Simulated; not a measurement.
## Run report: Cd$_{5}$NiGe$_{2}$, geometry relaxation (part 1 of 3)

The run: geometry relaxation of Cd$_{5}$NiGe$_{2}$ (8 atoms in the cell). Method and program: DFT PBE, scalar-relativistic, plane waves, PAW, spin-polarised.

The structure derives from a Materials Project entry. It belongs to a series of runs on one base structure; here: 5 of 6 Ni sites taken by Cd, cell and atoms relaxed. Figures and captions count atoms from 1; the log counts them from 0 in places.

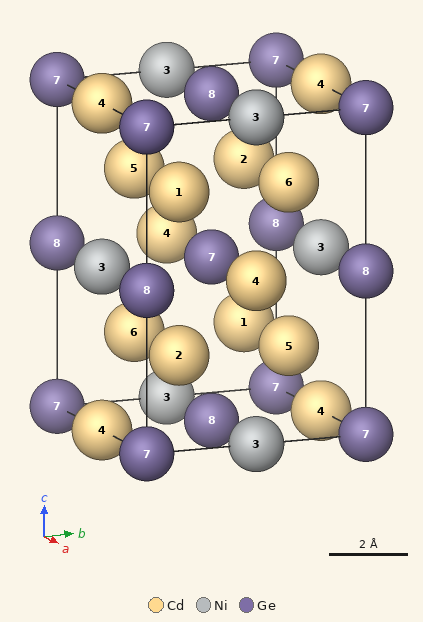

**Figure 1.** The starting structure (spheres-only view of the cell 2 times as large as that of the calculation, set on its symmetry axes, seen slightly off an axis; atoms are numbered from 1 in the order of the input).

**Results in brief**

- outcome: converged
- space group (tolerance 0.01 Å): I4/mmm (139)
- electrons treated: 146
- free energy: −55700.4336 eV
- Fermi energy: 13.715 eV
- gap on the k-point mesh: none (metallic)
- net moment of the cell: 0.00 μB
- integrated absolute moment: 0.00 μB
- pressure: 0.07 GPa
- final volume: 158.89 Å³
- largest force (length of the vector) at the end: under 0.001 eV/Å
- final cell: a = 6.069 Å, b = 6.100 Å, c = 6.069 Å, α = 59.83°, β = 60.33°, γ = 59.83°
- hardware: 1 thread of Intel Xeon (Sapphire Rapids), 32 GiB of memory available, shared host
- wall time: 5.6 min
- peak memory: 1.4 GiB

Warnings of the run: some starting moments were not kept.

**Input**
```yaml
crystal:
  lattice:
    - [-4.3103976617, 4.3103976617, 0.0]
    - [0.0, 4.3103976617, -4.3103976617]
    - [-4.3103976617, 0.0, -4.3103976617]
  atoms:
    - { symbol: Cd, position: [0.0, 0.0, 0.5] }
    - { symbol: Cd, position: [0.5, 0.5, 0.0] }
    - { symbol: Ni, position: [0.0, 0.5, 0.0], spin: 2.0 }
    - { symbol: Cd, position: [0.5, 0.0, 0.5] }
    - { symbol: Cd, position: [0.5, 0.0, 0.0] }
    - { symbol: Cd, position: [0.0, 0.5, 0.5] }
    - { symbol: Ge, position: [0.0, 0.0, 0.0] }
    - { symbol: Ge, position: [0.5, 0.5, 0.5] }
basis:
  ecutwfc: 420
kpoints:
  mp_grid: { grid: [8, 8, 8] }
hamiltonian:
  xc: pbe
scf:
  occupations: { method: gaussian, width: 0.1 }
output:
  forces: true
  stress: true
  eigenvalues: true
  populations: true
magnetization:
  spin_polarized: true
relax:
  adjacent_minimum: "off"
  f_tol: 0.015
  max_steps: 60
  cell: { stress_tol: 0.15 }
```

Command:
```bash
dft run input.yaml --threads 1 --pin off --max-ram 2560MiB --backend cpu --events-out ev --progress --plain --runs-dir out
```

**Log**
```
Engine: dft, x86_64-unknown-linux-gnu
Pseudopotentials: kind: paw
Pseudopotential: Cd, paw, valence charge 20, recommended cutoff 420 eV (normal), Cd.paw
Pseudopotential: Ni, paw, valence charge 18, recommended cutoff 420 eV (normal), Ni.paw
Pseudopotential: Ge, paw, valence charge 14, recommended cutoff 420 eV (normal), Ge.paw
Functional definition: PBE
  parameter kappa = 0.804
  parameter beta = 0.06672455060314922
  exchange = pbe_x(kappa = kappa, mu = beta*pi^2/3)
  correlation = pbe_c(beta = beta)
Crystal: 8 atoms, lattice volume = 160.170 Å³
Basis set: ecut = 420 eV, 3119 PW (Γ), exchange–correlation on 90×90×90 points (8 copies of the dense FFT grid, shifted against one another)
Bands: 89, of which v1, the nominal top of the filled ones, is band 73 counted from 1 (72 counted from 0)
Symmetry: 16 space group operations
Space group: I4/mmm (ITA 139), of the structure as read, at distance tolerance 5.4e-5 Å
Magnetic group: BNS 139.531 (UNI 1191), of the structure as read, at distance tolerance 5.4e-5 Å
k-points: 59 of 512
Non-local potential: Cd, projectors of the file, l = 0: 3, l = 1: 2, l = 2: 2, l = 3: 1
Non-local potential: Ni, projectors of the file, l = 0: 3, l = 1: 2, l = 2: 3, l = 3: 1
Non-local potential: Ge, projectors of the file, l = 0: 2, l = 1: 2, l = 2: 3, l = 3: 1
PAW form: soft (Blöchl's): semilocal exchange-correlation on the pseudo side does not see the compensation charge
PAW one-centre angular grid: Cd, 590 points (default); XC on 64 Gauss nodes
PAW one-centre angular grid: Ni, 590 points (default); XC on 64 Gauss nodes
PAW one-centre angular grid: Ge, 590 points (default); XC on 64 Gauss nodes
Initial density: superposition of atomic densities (chi_scale 0.1, normalization cell)
Starting moments: Σ|m| = 2 μB on 1 of 8 sites
Initial wavefunctions: pseudopotential atomic-orbital guess
Functional: x = pbe(κ = 0.804, μ = 0.2195149727645171), c = pbe(β = 0.06672455060314922)
SCF iter   1: F=—  HF=-55698.891271 eV  |F-HF|=—  |Δ(HF+E_count)|=         —  Δρ=5.47e-2 (↑1.91e-2 ↓5.47e-2)  dr2=6.80e0  dr2_m=1.44e0  M=0.931 μB ∫|m|=1.195 μB  β_m=0.30  ethr=3.10e-3  ⟨swp⟩=5.2  Hψ=32872  notcnv=0  defer=171
Mixer restart at iter 1: flushing history
preconditioner: auto → Kerker (q_TF=auto, 2.686 Å⁻¹)  [metal: Δε(μ)=0.009 eV  Ē_g=14.570 eV  σ=0.100 eV  W_gap=0.05  n_scr=58 (ndim 8)  ℏωp=29.0 eV  f_vac=0.000  D(μ)=4.64/eV (n_scr^D=26)]
spin=Collinear: Kerker preconditioning applied to the charge; magnetization (m = ρ↑ − ρ↓) channel mixes plain (no charge-response kernel on spin).
SCF iter   2: F=—  HF=-55699.719245 eV  |F-HF|=—  |Δ(HF+E_count)|=   8.28e-1  Δρ=3.52e-2 (↑2.05e-2 ↓3.52e-2)  dr2=3.18e0  dr2_m=9.27e-1  M=0.850 μB ∫|m|=1.136 μB  β_m=0.59  ethr=3.10e-3  ⟨swp⟩=2.0  Hψ=14086  notcnv=0  defer=1037
SCF iter   3: F=—  HF=-55700.648371 eV  |F-HF|=—  |Δ(HF+E_count)|=   9.29e-1  Δρ=4.87e-2 (↑8.65e-3 ↓4.87e-2)  dr2=5.22e0  dr2_m=6.24e-1  M=0.442 μB ∫|m|=0.630 μB  β_m=0.53  ethr=2.18e-3  ⟨swp⟩=2.0  Hψ=14052  notcnv=0  defer=1055
SCF iter   4: F=—  HF=-55700.218137 eV  |F-HF|=—  |Δ(HF+E_count)|=   4.30e-1  Δρ=1.55e-2 (↑1.55e-2 ↓5.54e-3)  dr2=2.82e-1  dr2_m=8.10e-2  M=0.183 μB ∫|m|=0.325 μB  β_m=0.69  ethr=2.18e-3  ⟨swp⟩=3.0  Hψ=20893  notcnv=0  defer=1066
SCF iter   5: F=—  HF=-55700.281423 eV  |F-HF|=—  |Δ(HF+E_count)|=         —  Δρ=1.19e-2 (↑1.19e-2 ↓1.03e-2)  dr2=5.87e-1  dr2_m=1.62e-3  M=0.027 μB ∫|m|=0.083 μB  β_m=0.69  ethr=1.93e-4  ⟨swp⟩=2.1  Hψ=16437  notcnv=0  defer=1061
Mixer restart at iter 5: flushing history
SCF iter   6: F=—  HF=-55700.585807 eV  |F-HF|=—  |Δ(HF+E_count)|=   3.04e-1  Δρ=1.15e-2 (↑9.60e-3 ↓1.15e-2)  dr2=3.55e-1  dr2_m=1.49e-3  M=0.017 μB ∫|m|=0.048 μB  β_m=0.54  ethr=1.93e-4  ⟨swp⟩=2.1  Hψ=20673  notcnv=0  defer=1064
SCF iter   7: F=—  HF=-55700.416181 eV  |F-HF|=—  |Δ(HF+E_count)|=   1.70e-1  Δρ=5.53e-3 (↑5.53e-3 ↓4.20e-3)  dr2=1.52e-1  dr2_m=8.01e-4  M=0.020 μB ∫|m|=0.046 μB  β_m=0.58  ethr=1.93e-4  ⟨swp⟩=2.0  Hψ=20742  notcnv=0  defer=1066
SCF iter   8: F=—  HF=-55700.431452 eV  |F-HF|=—  |Δ(HF+E_count)|=   1.53e-2  Δρ=1.61e-3 (↑1.61e-3 ↓7.67e-4)  dr2=1.47e-2  dr2_m=3.74e-4  M=0.011 μB ∫|m|=0.022 μB  β_m=0.69  ethr=1.04e-4  ⟨swp⟩=2.0  Hψ=12291  notcnv=0  defer=1066
SCF iter   9: F=—  HF=-55700.430551 eV  |F-HF|=—  |Δ(HF+E_count)|=   9.02e-4  Δρ=6.36e-4 (↑2.71e-4 ↓6.36e-4)  dr2=4.81e-4  dr2_m=1.68e-4  M=0.005 μB ∫|m|=0.010 μB  β_m=0.67  ethr=1.01e-5  ⟨swp⟩=2.0  Hψ=17521  notcnv=0  defer=1066
SCF iter  10: F=—  HF=-55700.430409 eV  |F-HF|=—  |Δ(HF+E_count)|=   1.42e-4  Δρ=3.10e-4 (↑1.19e-4 ↓3.10e-4)  dr2=1.32e-4  dr2_m=4.78e-5  M=0.003 μB ∫|m|=0.007 μB  β_m=0.78  ethr=3.30e-7  ⟨swp⟩=2.0  Hψ=18441  notcnv=0  defer=1066
SCF iter  11: F=—  HF=-55700.430382 eV  |F-HF|=—  |Δ(HF+E_count)|=   2.67e-5  Δρ=9.06e-5 (↑9.06e-5 ↓4.45e-5)  dr2=9.45e-6  dr2_m=5.57e-6  M=0.001 μB ∫|m|=0.002 μB  β_m=0.83  ethr=9.03e-8  ⟨swp⟩=2.1  Hψ=15943  notcnv=0  defer=1066
SCF iter  12: F=—  HF=-55700.430382 eV  |F-HF|=—  |Δ(HF+E_count)|=   2.26e-7  Δρ=2.42e-5 (↑1.11e-5 ↓2.42e-5)  dr2=1.42e-6  dr2_m=2.51e-7  M=0.000 μB ∫|m|=0.000 μB  β_m=0.86  ethr=6.47e-9  ⟨swp⟩=2.6  Hψ=15869  notcnv=0  defer=1066
SCF iter  13: F=—  HF=-55700.430383 eV  |F-HF|=—  |Δ(HF+E_count)|=   2.07e-7  Δρ=1.80e-5 (↑1.39e-5 ↓1.80e-5)  dr2=1.62e-6  dr2_m=6.79e-9  M=0.000 μB ∫|m|=0.000 μB  β_m=0.90  ethr=9.75e-10  ⟨swp⟩=2.0  Hψ=14087  notcnv=0  defer=1066
SCF iter  14: F=—  HF=-55700.430383 eV  |F-HF|=—  |Δ(HF+E_count)|=   1.26e-7  Δρ=5.46e-6 (↑3.55e-6 ↓5.46e-6)  dr2=1.24e-7  dr2_m=1.37e-9  M=0.000 μB ∫|m|=0.000 μB  β_m=0.95  ethr=9.75e-10  ⟨swp⟩=2.0  Hψ=11350  notcnv=0  defer=1066
SCF iter  15: F=—  HF=-55700.430383 eV  |F-HF|=—  |Δ(HF+E_count)|=   5.65e-9  Δρ=1.77e-6 (↑1.77e-6 ↓1.26e-6)  dr2=1.38e-8  dr2_m=9.68e-11  M=0.000 μB ∫|m|=0.000 μB  β_m=0.98  ethr=8.53e-11  ⟨swp⟩=2.0  Hψ=11452  notcnv=0  defer=1066
SCF iter  16: F=-55700.430383 eV  HF=-55700.430383 eV  |F-HF|=8.74e-9  |Δ(HF+E_count)|=   1.76e-9  Δρ=1.25e-6 (↑1.25e-6 ↓1.16e-6)  dr2=9.98e-9  dr2_m=3.25e-12  M=0.000 μB ∫|m|=0.000 μB  ethr=9.44e-12  ⟨swp⟩=8.9  Hψ=42192  notcnv=0
WARN: the starting moments were not kept: the SCF closed with an absolute magnetisation of 3.1e-6 μB, where they sum to 2 μB in size (1 site). That is at most 0.1 of that sum. Measured as dr2_m measures the in/out step, that magnetisation stands 1.5e-11 eV from none, at or under the dr2_threshold of 1.0e-7 eV: it is no larger than a step whose dr2_m would equal this threshold. The system may hold no moment; this SCF shows only that its start led to no more than that. To try another start: raise the starting moments (crystal.atoms[].spin, magnetization.per_species, magnetization.initial_magnetization, or on a non-collinear deck that types none of these the spinor_matrix: blocks that start its atoms; where the total moment is fixed, keep their sum and leave initial_magnetization as it is; typed ones take the place of any that the run laid by itself, positive ones on a crystal's lanthanoids without a Hubbard term where scf.initial_density.shell_occupations: [] is typed) or, if the notice of its spin-set hold's release reads "site moments contracting" or "site moments show no strong build", lengthen the hold (scf.mixing.spin_hold: { on: { confirm: 4 } }). Each may lead to a state that holds a moment. A second SCF, from the converged charge density, with the starting moments and any scf.initial_density.shell_occupations laid on it anew, would have followed, and was not run: the deck does not ask for one (magnetization.retry_lost_moments is false, the default). To let it run, set magnetization.retry_lost_moments: true and run the deck again, where that key's refused combinations let it; where memory then withholds it, that run's warning says so.
SCF 1 converged in 16 iterations: F = -55700.430383 eV  dr2 = 9.98e-9
  greatest PAW one-centre occupation: 1.001 electrons in one spin orbital (limit 2), on the Ni atom at site 2 (counted from 0), in its partial waves of l = 1
relax step   1: F+E_penalty+E_count = -55700.43038265 eV  Δ(F+E_penalty+E_count) = +0.000e0 eV  max|allowed force component| = 4.358e-29 eV/Å  Δτ_max = 0.0000 Å  P = -0.410 GPa  Ω = 160.170 Å³  (16 SCF iters, dr2 threshold 1.00e-7 eV, accepted)
Crystal: 8 atoms, lattice volume = 158.553 Å³
Initial density: handed on by an earlier stage of this run
Starting moments: Σ|m| = 2 μB on 1 of 8 sites; this step starts from the density that it was given
Initial wavefunctions: those handed on with the density
iter 1 solved again at ethr=1.19e-6 eV; its pass at ethr=3.10e-3 eV (dr2=1.74e-3 eV) is discarded
SCF iter   1: F=—  HF=-55700.433464 eV  |F-HF|=—  |Δ(HF+E_count)|=         —  Δρ=5.73e-4 (↑4.88e-4 ↓5.73e-4)  dr2=1.73e-3  dr2_m=2.32e-4  M=0.007 μB ∫|m|=0.007 μB  β_m=0.65  ethr=1.19e-6  ⟨swp⟩=2.0  Hψ=48521  notcnv=0
preconditioner: auto → Kerker (q_TF=auto, 2.479 Å⁻¹)  [metal: Δε(μ)=0.003 eV  Ē_g=15.049 eV  σ=0.100 eV  W_gap=0.02  n_scr=50 (ndim 8)  ℏωp=29.2 eV  f_vac=0.000  D(μ)=4.58/eV (n_scr^D=26)]
spin=Collinear: Kerker preconditioning applied to the charge; magnetization (m = ρ↑ − ρ↓) channel mixes plain (no charge-response kernel on spin).
SCF iter   2: F=—  HF=-55700.433519 eV  |F-HF|=—  |Δ(HF+E_count)|=   5.51e-5  Δρ=2.83e-4 (↑2.83e-4 ↓2.46e-4)  dr2=4.00e-4  dr2_m=5.62e-5  M=0.004 μB ∫|m|=0.004 μB  β_m=0.63  ethr=1.18e-6  ⟨swp⟩=2.6  Hψ=15767  notcnv=0
SCF iter   3: F=—  HF=-55700.433476 eV  |F-HF|=—  |Δ(HF+E_count)|=   4.27e-5  Δρ=2.61e-4 (↑1.17e-4 ↓2.61e-4)  dr2=2.80e-4  dr2_m=9.46e-6  M=0.002 μB ∫|m|=0.002 μB  β_m=0.59  ethr=2.74e-7  ⟨swp⟩=2.0  Hψ=18552  notcnv=0
SCF iter   4: F=—  HF=-55700.433430 eV  |F-HF|=—  |Δ(HF+E_count)|=   4.68e-5  Δρ=1.15e-4 (↑1.15e-4 ↓5.15e-5)  dr2=3.49e-5  dr2_m=3.31e-6  M=0.000 μB ∫|m|=0.001 μB  β_m=0.64  ethr=1.92e-7  ⟨swp⟩=2.0  Hψ=18556  notcnv=0
SCF iter   5: F=—  HF=-55700.433414 eV  |F-HF|=—  |Δ(HF+E_count)|=   1.56e-5  Δρ=2.68e-5 (↑2.68e-5 ↓1.99e-5)  dr2=5.29e-6  dr2_m=3.39e-7  M=-0.000 μB ∫|m|=0.000 μB  β_m=0.72  ethr=2.39e-8  ⟨swp⟩=2.0  Hψ=18554  notcnv=0
SCF iter   6: F=—  HF=-55700.433414 eV  |F-HF|=—  |Δ(HF+E_count)|=   1.10e-7  Δρ=2.00e-5 (↑1.93e-5 ↓2.00e-5)  dr2=1.59e-6  dr2_m=3.22e-9  M=-0.000 μB ∫|m|=0.000 μB  β_m=0.81  ethr=3.62e-9  ⟨swp⟩=2.0  Hψ=16309  notcnv=0
SCF iter   7: F=—  HF=-55700.433416 eV  |F-HF|=—  |Δ(HF+E_count)|=   2.00e-6  Δρ=1.95e-5 (↑1.95e-5 ↓1.85e-5)  dr2=1.82e-6  dr2_m=4.27e-10  M=0.000 μB ∫|m|=0.000 μB  β_m=0.88  ethr=1.09e-9  ⟨swp⟩=2.0  Hψ=16288  notcnv=0
SCF iter   8: F=—  HF=-55700.433417 eV  |F-HF|=—  |Δ(HF+E_count)|=   1.15e-6  Δρ=1.23e-5 (↑1.23e-5 ↓1.05e-5)  dr2=8.24e-7  dr2_m=1.34e-9  M=0.000 μB ∫|m|=0.000 μB  β_m=0.94  ethr=1.09e-9  ⟨swp⟩=2.0  Hψ=16665  notcnv=0
SCF iter   9: F=—  HF=-55700.433417 eV  |F-HF|=—  |Δ(HF+E_count)|=   2.92e-7  Δρ=2.79e-6 (↑2.79e-6 ↓1.11e-6)  dr2=2.52e-8  dr2_m=1.17e-9  M=0.000 μB ∫|m|=0.000 μB  β_m=0.97  ethr=5.65e-10  ⟨swp⟩=2.0  Hψ=17325  notcnv=0
SCF iter  10: F=-55700.433417 eV  HF=-55700.433417 eV  |F-HF|=7.30e-9  |Δ(HF+E_count)|=   1.71e-8  Δρ=1.38e-6 (↑1.03e-6 ↓1.38e-6)  dr2=7.74e-9  dr2_m=5.62e-11  M=0.000 μB ∫|m|=0.000 μB  ethr=1.73e-11  ⟨swp⟩=1.4  Hψ=29743  notcnv=0
the starting moments were not kept: the SCF closed with an absolute magnetisation of 1.3e-5 μB, where they sum to 2 μB in size (1 site). That is at most 0.1 of that sum. Measured as dr2_m measures the in/out step, that magnetisation stands 2.4e-10 eV from none, at or under the dr2_threshold of 8.0e-7 eV: it is no larger than a step whose dr2_m would equal this threshold.
SCF 2 converged in 10 iterations: F = -55700.433417 eV  dr2 = 7.74e-9
relax step   2: F+E_penalty+E_count = -55700.43341720 eV  Δ(F+E_penalty+E_count) = -3.035e-3 eV  max|allowed force component| = 1.893e-29 eV/Å  Δτ_max = 0.0000 Å  P = +0.205 GPa  Ω = 158.553 Å³  energy of the carried Pulay correction = +5.591e-4 eV  (10 SCF iters, dr2 threshold 8.00e-7 eV, accepted)
Crystal: 8 atoms, lattice volume = 158.886 Å³
Basis set: ecut = 420 eV, 3111 PW (Γ), exchange–correlation on 90×90×90 points (8 copies of the dense FFT grid, shifted against one another)
iter 1 solved again at ethr=6.75e-8 eV; its pass at ethr=3.10e-3 eV (dr2=9.85e-5 eV) is discarded
SCF iter   1: F=—  HF=-55700.434061 eV  |F-HF|=—  |Δ(HF+E_count)|=         —  Δρ=1.83e-4 (↑1.52e-4 ↓1.83e-4)  dr2=5.07e-5  dr2_m=3.35e-5  M=-0.001 μB ∫|m|=0.002 μB  β_m=0.65  ethr=6.75e-8  ⟨swp⟩=2.8  Hψ=42546  notcnv=0
preconditioner: auto → Kerker (q_TF=auto, 2.479 Å⁻¹)  [metal: Δε(μ)=0.002 eV  Ē_g=15.045 eV  σ=0.100 eV  W_gap=0.01  n_scr=50 (ndim 8)  ℏωp=29.2 eV  f_vac=0.000  D(μ)=4.52/eV (n_scr^D=26)]
spin=Collinear: Kerker preconditioning applied to the charge; magnetization (m = ρ↑ − ρ↓) channel mixes plain (no charge-response kernel on spin).
SCF iter   2: F=—  HF=-55700.434078 eV  |F-HF|=—  |Δ(HF+E_count)|=   1.72e-5  Δρ=7.54e-5 (↑6.80e-5 ↓7.54e-5)  dr2=1.26e-5  dr2_m=5.97e-6  M=-0.001 μB ∫|m|=0.001 μB  β_m=0.65  ethr=3.47e-8  ⟨swp⟩=2.1  Hψ=14942  notcnv=0
SCF iter   3: F=—  HF=-55700.434080 eV  |F-HF|=—  |Δ(HF+E_count)|=   1.89e-6  Δρ=2.61e-5 (↑1.22e-5 ↓2.61e-5)  dr2=3.46e-6  dr2_m=2.75e-7  M=-0.000 μB ∫|m|=0.000 μB  β_m=0.73  ethr=8.66e-9  ⟨swp⟩=2.0  Hψ=16589  notcnv=0
SCF iter   4: F=—  HF=-55700.434079 eV  |F-HF|=—  |Δ(HF+E_count)|=   4.84e-7  Δρ=2.30e-5 (↑2.30e-5 ↓1.76e-5)  dr2=1.30e-6  dr2_m=3.45e-8  M=-0.000 μB ∫|m|=0.000 μB  β_m=0.65  ethr=2.37e-9  ⟨swp⟩=2.0  Hψ=18563  notcnv=0
SCF iter   5: F=—  HF=-55700.434079 eV  |F-HF|=—  |Δ(HF+E_count)|=   3.01e-7  Δρ=6.85e-6 (↑4.56e-6 ↓6.85e-6)  dr2=2.26e-7  dr2_m=1.52e-8  M=-0.000 μB ∫|m|=0.000 μB  β_m=0.64  ethr=8.90e-10  ⟨swp⟩=2.0  Hψ=18562  notcnv=0
SCF iter   6: F=—  HF=-55700.434079 eV  |F-HF|=—  |Δ(HF+E_count)|=   3.72e-8  Δρ=3.23e-6 (↑3.23e-6 ↓2.63e-6)  dr2=4.11e-8  dr2_m=7.37e-10  M=-0.000 μB ∫|m|=0.000 μB  β_m=0.82  ethr=1.55e-10  ⟨swp⟩=2.0  Hψ=14078  notcnv=0
SCF iter   7: F=—  HF=-55700.434079 eV  |F-HF|=—  |Δ(HF+E_count)|=   8.24e-8  Δρ=3.58e-6 (↑3.58e-6 ↓3.42e-6)  dr2=6.47e-8  dr2_m=5.95e-11  M=-0.000 μB ∫|m|=0.000 μB  β_m=0.87  ethr=2.82e-11  ⟨swp⟩=2.0  Hψ=16289  notcnv=0
SCF iter   8: F=—  HF=-55700.434079 eV  |F-HF|=—  |Δ(HF+E_count)|=   3.04e-8  Δρ=1.92e-6 (↑1.92e-6 ↓1.80e-6)  dr2=2.28e-8  dr2_m=7.54e-12  M=-0.000 μB ∫|m|=0.000 μB  β_m=0.77  ethr=2.82e-11  ⟨swp⟩=2.0  Hψ=16674  notcnv=0
SCF iter   9: F=-55700.434079 eV  HF=-55700.434079 eV  |F-HF|=1.52e-8  |Δ(HF+E_count)|=   3.86e-9  Δρ=1.60e-6 (↑1.60e-6 ↓1.47e-6)  dr2=1.61e-8  dr2_m=7.42e-12  M=-0.000 μB ∫|m|=0.000 μB  ethr=1.56e-11  ⟨swp⟩=1.3  Hψ=28018  notcnv=0
the starting moments were not kept: the SCF closed with an absolute magnetisation of 4.4e-6 μB, where they sum to 2 μB in size (1 site). That is at most 0.1 of that sum. Measured as dr2_m measures the in/out step, that magnetisation stands 2.2e-11 eV from none, at or under the dr2_threshold of 2.1e-7 eV: it is no larger than a step whose dr2_m would equal this threshold.
SCF 3 converged in 9 iterations: F = -55700.434079 eV  dr2 = 1.61e-8
relax step   3: F+E_penalty+E_count = -55700.43407889 eV  Δ(F+E_penalty+E_count) = -6.617e-4 eV  max|allowed force component| = 2.830e-29 eV/Å  Δτ_max = 0.0000 Å  P = +0.072 GPa  Ω = 158.886 Å³  energy of the carried Pulay correction = +4.433e-4 eV  (9 SCF iters, dr2 threshold 2.08e-7 eV, accepted)
Initial wavefunctions: pseudopotential atomic-orbital guess (no wavefunctions were taken with the density)
iter 1 solved again at ethr=8.61e-9 eV; its pass at ethr=3.10e-3 eV (dr2=1.26e-5 eV) is discarded
```
